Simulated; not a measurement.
## Single-point calculation, with input and output: Ti$_{3}$S (part 1 of 2)

- system: Ti$_{3}$S (slab, 4 atoms in the cell)
- method: DFT, PBE, plane waves, PAW, no spin polarisation

The structure derives from an entry of the Crystallography Open Database. Figures and captions count atoms from 1; the log counts them from 0 in places.

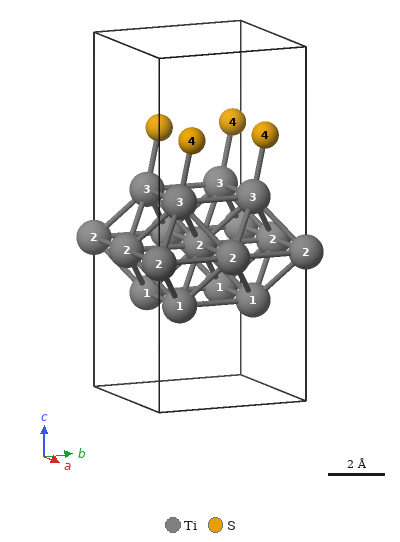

Figure 1. The structure as given in the input (ball-and-stick view of the 2 × 2 repeat of the cell, with the vacuum cut short, seen slightly off an axis; atoms are numbered from 1 in the order of the input). Near neighbours in the crystal (not all of them lie inside the picture): Ti has 8 Ti at 2.80 to 2.91 Å; Ti has 12 Ti at 2.80 to 2.91 Å; Ti has 1 S at 2.28 Å and 8 Ti at 2.80 to 2.91 Å; S has 1 Ti at 2.28 Å.

**The input**
```yaml
crystal:
  lattice:
    - [2.9076478529, 0.0, 0.0]
    - [0.0, 2.9076478529, 0.0]
    - [0.0, 0.0, 19.3050281826]
  atoms:
    - { symbol: Ti, position: [0.5, 0.5, 0.2071999047] }
    - { symbol: Ti, position: [0.0, 0.0, 0.3057337422] }
    - { symbol: Ti, position: [0.5, 0.5, 0.4043002739] }
    - { symbol: S, position: [0.5, 0.6666666667, 0.5198793672] }
basis:
  ecutwfc: 420
kpoints:
  mp_grid: { grid: [9, 9, 1] }
hamiltonian:
  xc: pbe
scf:
  occupations: { method: methfessel_paxton, width: 0.001 }
output:
  forces: true
  eigenvalues: true
efield:
  axis: 3
  dipole_correction: true
  ramp_width: 0.04
```

Command:
```bash
dft run input.yaml --threads 1 --pin off --max-ram 3072MiB --backend cpu --events-out ev --progress --plain --runs-dir out
```

**What the program printed**
```
Engine: dft, x86_64-unknown-linux-gnu
Pseudopotentials: kind: paw
Pseudopotential: Ti, paw, valence charge 12, recommended cutoff 420 eV (normal), Ti.paw
Pseudopotential: S, paw, valence charge 6, recommended cutoff 420 eV (normal), S.paw
Functional definition: PBE
  parameter kappa = 0.804
  parameter beta = 0.06672455060314922
  exchange = pbe_x(kappa = kappa, mu = beta*pi^2/3)
  correlation = pbe_c(beta = beta)
Crystal: 4 atoms, lattice volume = 163.213 Å³
Basis set: ecut = 420 eV, 3157 PW (Γ), exchange–correlation on 40×40×270 points (8 copies of the dense FFT grid, shifted against one another)
Bands: 26, of which v1, the nominal top of the filled ones, is band 21 counted from 1 (20 counted from 0)
Symmetry: 2 space group operations
Space group: Pm (ITA 6), of the structure as read, at distance tolerance 5.5e-5 Å
k-points: 25 of 81 (time reversal used)
Non-local potential: Ti, projectors of the file, l = 0: 3, l = 1: 2, l = 2: 3, l = 3: 1
Non-local potential: S, projectors of the file, l = 0: 2, l = 1: 2, l = 2: 2
PAW form: soft (Blöchl's): semilocal exchange-correlation on the pseudo side does not see the compensation charge
PAW one-centre angular grid: Ti, 590 points (default); XC on 64 Gauss nodes
PAW one-centre angular grid: S, 110 points (default); XC on 64 Gauss nodes
Initial density: superposition of atomic densities (neutral atoms: chi_scale 0, normalization atom), corrected by the library's trained network
Initial wavefunctions: pseudopotential atomic-orbital guess
Functional: x = pbe(κ = 0.804, μ = 0.2195149727645171), c = pbe(β = 0.06672455060314922)
```

Time and hardware: the run behind this (4 atoms in its input) needed 29 s (wall time) on one thread of Intel Xeon Platinum 8259CL (Skylake/Cascade Lake), with a peak memory of 0.44 GiB. The host was shared with other jobs. The program was a development build.
